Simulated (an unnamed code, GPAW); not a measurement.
# Optical response of a layer of MoS2 (model structure)

Wanted: the polarisability per area and the absorbance of a MoS2 (model structure) sheet. The structure is a model built here, which may or may not match a known phase. The cell is first relaxed with the unnamed code.

Main program and level: GPAW 26.7.0; DFT, LDA, plane-wave PAW (GPAW data sets), scalar-relativistic, RPA, optical limit.

## (1) The structure

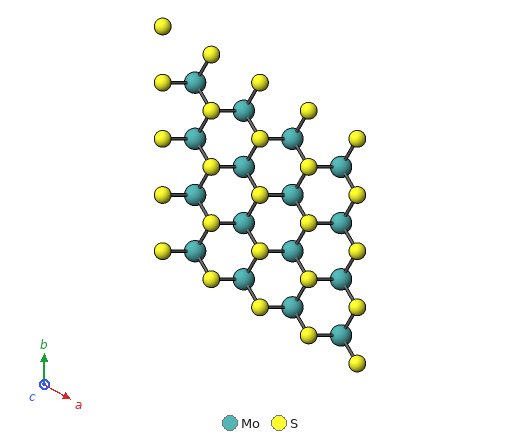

Start, viewed from above; molybdenum teal, sulfur yellow. 4×4×1 cells are drawn. Bonds to atoms that aren't drawn are left out. Some periodic images of atoms are drawn too.

The cell holds 3 atoms: 1 Mo and 2 S. Cell: a = 3.122 Å, b = 3.122 Å, c = 29.917 Å, α = 90.0°, β = 90.0°, γ = 120.0°. All W replaced by Mo in a single layer of WS2. Vacuum lies along c. The height across the vacuum is the one that the program set for its solve, not the one typed.

## (2) Relaxation

The structure was built or cut out here, so it is relaxed before any spectrum is computed.

This step: DFT, LDA, plane-wave PAW, default files, scalar-relativistic, relaxation (unnamed code).

Input file input.yaml:

```yaml
crystal:
  lattice:
    - [3.1218999099, 2.9e-09, 0.0]
    - [-1.5609499575, 2.7036446286, 0.0]
    - [0.0, 0.0, 19.11892362]
  atoms:
    - { symbol: Mo, position: [0.6666666667, 0.3333333333, 0.5] }
    - { symbol: S, position: [0.0, 0.0, 0.5799877] }
    - { symbol: S, position: [0.0, 0.0, 0.4200123] }
  periodic: [true, true, false]
kpoints:
  mp_grid: { grid: [8, 8, 1] }
scf:
  occupations: { method: fermi_dirac, width: 0.05 }
hamiltonian:
  xc: lda
output:
  forces: true
  stress: true
relax:
  f_tol: 0.02
  max_steps: 50
  cell: {}
```

Started as:

```console
$ dft run input.yaml --threads 1 --pin off --max-ram 4096MiB --backend cpu --events-out ev --progress --plain --runs-dir out
```

Numbers of over 12 decimals in the logs are rounded to 6 here.

The program printed:

```text
Warning: crystal.periodic: the lattice vector that does not repeat stood 0.000° off the slab's normal, 19.119 Å along it as the deck builds it. The run solves the slab on a vector along the normal, 29.917 Å long, with every atom where it was (on the deck's vector they left 16.06 Å outside them, and the widest stretch free of ions among them is 1.53 Å). A fractional position that the run reports is one of the run's ce [...]
crystal.periodic: the lattice vector that does not repeat stood 0.000° off the slab's normal, 19.119 Å along it as the deck builds it. The run solves the slab on a vector along the normal, 29.917 Å long, with every atom where it was (on the deck's vector they left 16.06 Å outside them, and the widest stretch free of ions among them is 1.53 Å). A fractional position that the run reports is one of the run's cell, which [...]
Engine: dft, aarch64-unknown-linux-gnu
Pseudopotentials: kind: paw
Pseudopotential: Mo, paw, valence charge 14, recommended cutoff 420 eV (normal), Mo.paw
Pseudopotential: S, paw, valence charge 6, recommended cutoff 420 eV (normal), S.paw
Functional definition: SPW92
  exchange = slater_x
  correlation = pw_c
Crystal: 3 atoms, lattice volume = 252.516 Å³
Basis set: ecut = 420 eV, 4923 PW (Γ)
Bands: 17, of which v1, the nominal top of the filled ones, is band 13 counted from 1 (12 counted from 0)
Symmetry: 12 space group operations
Space group: P-6m2 (ITA 187), of the structure as read, at distance tolerance 6.3e-5 Å
k-points: 10 of 64 (time reversal used)
Non-local potential: Mo, projectors of the file, l = 0: 3, l = 1: 2, l = 2: 2, l = 3: 1
Non-local potential: S, projectors of the file, l = 0: 2, l = 1: 2, l = 2: 2
PAW form: soft (Blöchl's): semilocal exchange-correlation on the pseudo side does not see the compensation charge
PAW frozen core: Mo, regenerated for the run's functional, and the local potential with it (the file was generated under x = pbe(κ = 0.804, μ = 0.219515), c = pbe(β = 0.066725))
PAW frozen core: S, regenerated for the run's functional, and the local potential with it (the file was generated under x = pbe(κ = 0.804, μ = 0.219515), c = pbe(β = 0.066725))
PAW one-centre angular grid: Mo, 590 points (default); XC on 64 Gauss nodes
PAW one-centre angular grid: S, 110 points (default); XC on 64 Gauss nodes
Initial density: superposition of atomic densities (neutral atoms: chi_scale 0, normalization atom), corrected by the library's trained network
Initial wavefunctions: pseudopotential atomic-orbital guess
Functional: x = slater, c = lda
SCF iter   1: F=—  HF=-6584.768295 eV  |F-HF|=—  |Δ(HF+E_count)|=         —  Δρ=3.99e-3  dr2=4.91e-2  ethr=1.77e-3  ⟨swp⟩=15.0  Hψ=1752  notcnv=0
preconditioner: auto → none  [insulator: Δε(μ)=1.932 eV  Ē_g=8.328 eV  σ=0.050 eV  W_gap=1.00  n_scr=16 (ndim 8)  ℏωp=9.9 eV  f_vac=0.766  D(μ)=0.00/eV (n_scr^D=0)  ε∞_Penn≈2.4]
SCF iter   2: F=—  HF=-6584.794305 eV  |F-HF|=—  |Δ(HF+E_count)|=   2.60e-2  Δρ=5.14e-3  dr2=1.99e-1  ethr=1.89e-4  ⟨swp⟩=4.9  Hψ=574  notcnv=0  recentre
SCF iter   3: F=—  HF=-6584.765486 eV  |F-HF|=—  |Δ(HF+E_count)|=   2.88e-2  Δρ=2.25e-3  dr2=7.54e-3  ethr=1.89e-4  ⟨swp⟩=4.2  Hψ=397  notcnv=0
SCF iter   4: F=—  HF=-6584.766610 eV  |F-HF|=—  |Δ(HF+E_count)|=   1.12e-3  Δρ=2.82e-4  dr2=1.63e-4  ethr=2.90e-5  ⟨swp⟩=2.8  Hψ=313  notcnv=0
SCF iter   5: F=—  HF=-6584.766642 eV  |F-HF|=—  |Δ(HF+E_count)|=   3.14e-5  Δρ=8.95e-5  dr2=1.52e-5  ethr=6.27e-7  ⟨swp⟩=3.4  Hψ=402  notcnv=0
SCF iter   6: F=—  HF=-6584.766507 eV  |F-HF|=—  |Δ(HF+E_count)|=   1.34e-4  Δρ=1.88e-5  dr2=5.61e-7  ethr=5.84e-8  ⟨swp⟩=3.8  Hψ=403  notcnv=0
SCF iter   7: F=-6584.766508 eV  HF=-6584.766508 eV  |F-HF|=3.03e-8  |Δ(HF+E_count)|=   3.85e-7  Δρ=5.38e-6  dr2=5.97e-8  ethr=3.85e-10  ⟨swp⟩=8.0  Hψ=945  notcnv=0
SCF 1 converged in 7 iterations: F = -6584.766508 eV  dr2 = 5.97e-8
  greatest PAW one-centre occupation: 0.999 electrons in one spin orbital (limit 2), on the Mo atom at site 0 (counted from 0), in its partial waves of l = 0
relax step   1: F+E_penalty+E_count = -6584.76650781 eV  Δ(F+E_penalty+E_count) = +0.000e0 eV  max|allowed force component| = 4.712e-1 eV/Å  Δτ_max = 0.0000 Å  P = +0.882 N/m  Ω = 252.516 Å³  fix = [c, alpha, beta]  reactions: c +0.000 N/m  (7 SCF iters, dr2 threshold 1.00e-7 eV, accepted)
Crystal: 3 atoms, lattice volume = 250.313 Å³
Basis set: ecut = 420 eV, 4851 PW (Γ)
Initial density: handed on by an earlier stage of this run
Initial wavefunctions: those handed on with the density
iter 1 solved again at ethr=2.36e-5 eV; its pass at ethr=3.10e-3 eV (dr2=6.15e-3 eV) is discarded
SCF iter   1: F=—  HF=-6584.775548 eV  |F-HF|=—  |Δ(HF+E_count)|=         —  Δρ=1.41e-3  dr2=5.52e-3  ethr=2.36e-5  ⟨swp⟩=3.8  Hψ=1652  notcnv=0
preconditioner: auto → none  [insulator: Δε(μ)=2.133 eV  Ē_g=8.280 eV  σ=0.050 eV  W_gap=1.00  n_scr=16 (ndim 8)  ℏωp=10.0 eV  f_vac=0.764  D(μ)=0.00/eV (n_scr^D=0)  ε∞_Penn≈2.4]
SCF iter   2: F=—  HF=-6584.776210 eV  |F-HF|=—  |Δ(HF+E_count)|=   6.61e-4  Δρ=1.39e-3  dr2=1.41e-2  ethr=2.12e-5  ⟨swp⟩=3.1  Hψ=395  notcnv=0  recentre
SCF iter   3: F=—  HF=-6584.774619 eV  |F-HF|=—  |Δ(HF+E_count)|=   1.59e-3  Δρ=8.39e-4  dr2=2.40e-3  ethr=2.12e-5  ⟨swp⟩=3.4  Hψ=383  notcnv=0
SCF iter   4: F=—  HF=-6584.774174 eV  |F-HF|=—  |Δ(HF+E_count)|=   4.46e-4  Δρ=1.80e-4  dr2=3.21e-5  ethr=9.21e-6  ⟨swp⟩=3.0  Hψ=251  notcnv=0
SCF iter   5: F=—  HF=-6584.774043 eV  |F-HF|=—  |Δ(HF+E_count)|=   1.31e-4  Δρ=5.59e-5  dr2=4.64e-6  ethr=1.23e-7  ⟨swp⟩=3.7  Hψ=442  notcnv=0
SCF iter   6: F=—  HF=-6584.774042 eV  |F-HF|=—  |Δ(HF+E_count)|=   9.97e-7  Δρ=2.01e-5  dr2=1.35e-6  ethr=1.78e-8  ⟨swp⟩=3.5  Hψ=379  notcnv=0
SCF iter   7: F=-6584.774042 eV  HF=-6584.774042 eV  |F-HF|=1.38e-7  |Δ(HF+E_count)|=   3.37e-7  Δρ=8.18e-6  dr2=1.74e-7  ethr=1.15e-9  ⟨swp⟩=5.3  Hψ=932  notcnv=0
SCF 2 converged in 7 iterations: F = -6584.774042 eV  dr2 = 1.74e-7
relax step   2: F+E_penalty+E_count = -6584.77404172 eV  Δ(F+E_penalty+E_count) = -7.534e-3 eV  max|allowed force component| = 1.918e-1 eV/Å  Δτ_max = 0.0374 Å  P = +0.276 N/m  Ω = 250.313 Å³  energy of the carried Pulay correction = +3.903e-5 eV  fix = [c, alpha, beta]  reactions: c +0.000 N/m  (7 SCF iters, dr2 threshold 3.00e-7 eV, accepted)
Crystal: 3 atoms, lattice volume = 252.092 Å³
Basis set: ecut = 420 eV, 4899 PW (Γ)
iter 1 solved again at ethr=2.56e-6 eV; its pass at ethr=3.10e-3 eV (dr2=6.65e-4 eV) is discarded
SCF iter   1: F=—  HF=-6584.777535 eV  |F-HF|=—  |Δ(HF+E_count)|=         —  Δρ=5.03e-4  dr2=5.94e-4  ethr=2.56e-6  ⟨swp⟩=4.9  Hψ=1699  notcnv=0
preconditioner: auto → none  [insulator: Δε(μ)=2.162 eV  Ē_g=8.273 eV  σ=0.050 eV  W_gap=1.00  n_scr=16 (ndim 8)  ℏωp=9.9 eV  f_vac=0.765  D(μ)=0.00/eV (n_scr^D=0)  ε∞_Penn≈2.4]
SCF iter   2: F=—  HF=-6584.777401 eV  |F-HF|=—  |Δ(HF+E_count)|=   1.34e-4  Δρ=2.80e-4  dr2=3.28e-4  ethr=2.28e-6  ⟨swp⟩=3.0  Hψ=331  notcnv=0
SCF iter   3: F=—  HF=-6584.777432 eV  |F-HF|=—  |Δ(HF+E_count)|=   3.12e-5  Δρ=2.90e-4  dr2=5.93e-4  ethr=1.26e-6  ⟨swp⟩=2.6  Hψ=288  notcnv=0
SCF iter   4: F=—  HF=-6584.777351 eV  |F-HF|=—  |Δ(HF+E_count)|=   8.06e-5  Δρ=8.07e-5  dr2=9.17e-6  ethr=1.26e-6  ⟨swp⟩=3.0  Hψ=274  notcnv=0
SCF iter   5: F=—  HF=-6584.777215 eV  |F-HF|=—  |Δ(HF+E_count)|=   1.37e-4  Δρ=1.61e-5  dr2=3.10e-7  ethr=3.53e-8  ⟨swp⟩=4.0  Hψ=405  notcnv=0
SCF iter   6: F=-6584.777215 eV  HF=-6584.777215 eV  |F-HF|=1.75e-8  |Δ(HF+E_count)|=   2.21e-8  Δρ=3.37e-6  dr2=2.32e-8  ethr=1.15e-9  ⟨swp⟩=7.0  Hψ=840  notcnv=0
SCF 3 converged in 6 iterations: F = -6584.777215 eV  dr2 = 2.32e-8
relax step   3: F+E_penalty+E_count = -6584.77721458 eV  Δ(F+E_penalty+E_count) = -3.173e-3 eV  max|allowed force component| = 2.987e-3 eV/Å  Δτ_max = 0.0135 Å  P = +0.031 N/m  Ω = 252.092 Å³  energy of the carried Pulay correction = +7.480e-6 eV  fix = [c, alpha, beta]  reactions: c +0.000 N/m  (6 SCF iters, dr2 threshold 3.00e-7 eV, accepted)
Initial wavefunctions: pseudopotential atomic-orbital guess (no wavefunctions were taken with the density)
iter 1 solved again at ethr=1.70e-7 eV; its pass at ethr=3.10e-3 eV (dr2=4.42e-5 eV) is discarded
SCF iter   1: F=—  HF=-6584.777335 eV  |F-HF|=—  |Δ(HF+E_count)|=         —  Δρ=3.48e-6  dr2=3.17e-8  ethr=1.70e-7  ⟨swp⟩=6.5  Hψ=2642  notcnv=0
preconditioner: auto → none  [insulator: Δε(μ)=2.159 eV  Ē_g=8.277 eV  σ=0.050 eV  W_gap=1.00  n_scr=16 (ndim 8)  ℏωp=9.9 eV  f_vac=0.765  D(μ)=0.00/eV (n_scr^D=0)  ε∞_Penn≈2.4]
SCF iter   2: F=—  HF=-6584.777208 eV  |F-HF|=—  |Δ(HF+E_count)|=   1.27e-4  Δρ=2.52e-6  dr2=5.01e-8  ethr=1.22e-10  ⟨swp⟩=4.8  Hψ=559  notcnv=0
SCF iter   3: F=—  HF=-6584.777208 eV  |F-HF|=—  |Δ(HF+E_count)|=   3.31e-9  Δρ=2.24e-6  dr2=3.06e-8  ethr=1.22e-10  ⟨swp⟩=3.1  Hψ=332  notcnv=0
SCF iter   4: F=—  HF=-6584.777208 eV  |F-HF|=—  |Δ(HF+E_count)|=   4.14e-9  Δρ=9.95e-7  dr2=5.39e-9  ethr=1.18e-10  ⟨swp⟩=1.2  Hψ=180  notcnv=0
SCF iter   5: F=—  HF=-6584.777208 eV  |F-HF|=—  |Δ(HF+E_count)|=  2.93e-10  Δρ=2.26e-7  dr2=5.83e-11  ethr=2.07e-11  ⟨swp⟩=2.6  Hψ=258  notcnv=0
SCF iter   6: F=-6584.777208 eV  HF=-6584.777208 eV  |F-HF|=1.18e-11  |Δ(HF+E_count)|=  3.64e-12  Δρ=4.82e-8  dr2=1.10e-11  ethr=1.00e-12  ⟨swp⟩=11.1  Hψ=1266  notcnv=0
SCF 4 converged in 6 iterations: F = -6584.777208 eV  dr2 = 1.10e-11
relax step   4: F+E_penalty+E_count = -6584.77720760 eV  Δ(F+E_penalty+E_count) = +6.974e-6 eV  max|allowed force component| = 2.995e-3 eV/Å  Δτ_max = 0.0000 Å  P = +0.031 N/m  Ω = 252.092 Å³  fix = [c, alpha, beta]  reactions: c +0.000 N/m  stress off target by 3.07e-2 N/m on what of the cell is left free  SCF on the basis re-selected at this cell (its energy is not comparable with the rows above)  (6 SCF iters)
basis re-selected at this cell: Δ(F+E_penalty+E_count) = +6.974e-6 eV, ΔP = -0.000 N/m vs the last step (what re-selecting the basis moved, of the pressure what is left beyond the Pulay correction that the steps carried, after the strain that the cell walked since its last selection, with what the two solves' SCF thresholds leave and, on support functions, any second-order correction that the steps lacked; it is no m [...]
SCF converged after 6 iterations
Free energy (F): -6584.777208 eV
Harris-Foulkes:  -6584.777208 eV  (|F-HF|=1.18e-11)
Internal energy: -6584.777208 eV  (E = F + TS)
E sigma→0 (E₀):  -6584.777208 eV
Fermi energy:    -5.221389 eV
--- Per-component energies (eV) ---
  E_band       = -581.596896
  E_kinetic    = 659.578406
  E_local      = -45766.770495  (includes V_loc(G=0)·N_el)
  E_nonlocal   = 206.359738
  E_hartree    = 22441.857636
  E_xc         = -376.593630
  E_vxc        = -406.280480  (∫ρ·V_xc dr)
  E_paw        = -4226.893484  (= ΣΔE_a)
  E_vpaw       = -158.199796  (= ΣTr[D̂ρ^β])
  E_aug_tail   = 0.000021  (compensation charges beyond the density's cutoff)
  E_ewald      = 20476.905391
  E_core_change = 0.779211  (= ΣΔE_core)
  E_smearing   = -0.000000  (= −TS)
  E_closure    = -0.000000  (closes the sum)
  Σ components = -6584.777208   (vs F -6584.777208, Δ=0.00e0)
--- Forces (eV/Å), atoms counted from 1 ---
  atom   1  Mo     0.00000000     0.00000000     0.00000000
  atom   2  S      0.00000000     0.00000000    -0.00299510
  atom   3  S      0.00000000     0.00000000     0.00299510
  max |Σ_I F_I| component: 6.94e-17 eV/Å
--- 2D stress c σ (N/m, compression-positive) ---
        0.030734      -0.000000       0.000000
        0.000000       0.030734       0.000000
        0.000000       0.000000       0.000000
  P = ½ c Tr σ = 0.0307 N/m
--- Relaxed structure (3 steps of the walk, 3 accepted, 1 SCFs on fresh bases) ---
  F+E_penalty+E_count = -6584.77720760 eV   max|allowed force component| = 2.995e-3 eV/Å   (the final SCF, on the basis selected at the relaxed cell)
  cell:  # Å, volume = 252.0920 Å³
    - [3.119280, 2.919791237061952e-9, 0.0]
    - [-1.559640, 2.701376, 0.0]
    - [0.0, 0.0, 29.917115]
  atoms:
    - { symbol: Mo, position: [0.666667, 0.333333, 0.319532] }
    - { symbol: S, position: [-4.317533984832897e-17, -1.2335811382928862e-17, 0.371449] }
    - { symbol: S, position: [-4.317533984832897e-17, -1.2335811382928862e-17, 0.267614] }
```

Wall time 11 s (1 thread of Arm Neoverse V2, shared host); peak memory 0.36 GiB.

With the open boundary the program solves in a cell lengthened to 29.9 Å along the normal; volumes below are of that cell.

The steps of the relaxation:

| step | energy less that of the first step (eV) | largest force component (eV/Å) | volume (Å³) |
| --- | --- | --- | --- |
| 1 | 0.0000 | 0.4712 | 252.52 |
| 2 | -0.0075 | 0.1918 | 250.31 |
| 3 | -0.0107 | 0.0030 | 252.09 |
| 4* | -0.0107 | 0.0030 | 252.09 |

Relaxation steps marked * repeat the geometry before them on a plane-wave basis chosen anew for their cell, so energy and pressure can jump there.

Forces are held to the 12 operations that the run works with; a distortion that breaks them can't arise in this run.

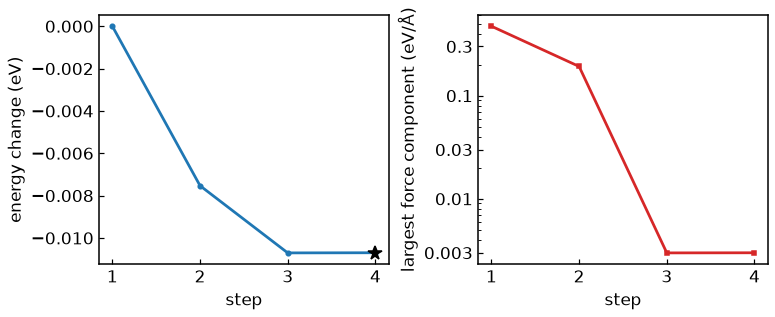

Energy and largest force along the relaxation. Stars mark steps on a basis chosen anew.

| cell as run | before | after | change |
| --- | --- | --- | --- |
| a (Å) | 3.122 | 3.119 | -0.1 % |
| b (Å) | 3.122 | 3.119 | -0.1 % |

The atoms that moved most (Å, along periodic axes as changes of fractional coordinates times the final cell, across vacuum about the mean position):

| atom | dx | dy | dz | length |
| --- | --- | --- | --- | --- |
| S3 | 0.000 | 0.000 | -0.024 | 0.024 |
| S2 | 0.000 | 0.000 | 0.024 | 0.024 |

The relaxed structure:

```cif
data_structure
_symmetry_space_group_name_H-M 'P 1'
_symmetry_Int_Tables_number 1
_cell_length_a 3.1193
_cell_length_b 3.1193
_cell_length_c 29.9171
_cell_angle_alpha 90.000
_cell_angle_beta 90.000
_cell_angle_gamma 120.000
_cell_volume 252.09
loop_
_atom_site_label
_atom_site_type_symbol
_atom_site_fract_x
_atom_site_fract_y
_atom_site_fract_z
_atom_site_occupancy
Mo1 Mo 0.66667 0.33333 0.31953 1
S2 S 0.00000 0.00000 0.37145 1
S3 S 0.00000 0.00000 0.26761 1
```

The relaxation ends with a largest force component of 0.0030 eV/Å.

(Part 1 of 2 ends here.)

[Machine, clock and banner lines and Python warnings are left out of the logs.]

[Logs are printed without paths, hosts, clocks, repeated set-up lines and the standing remarks that a program may print on its own settings, such as how far it seeks lower states.]

[Hosts, paths, dates, database ids (printed as entryN), source tags and the programs' standing remarks are cut or masked in the printed files.]
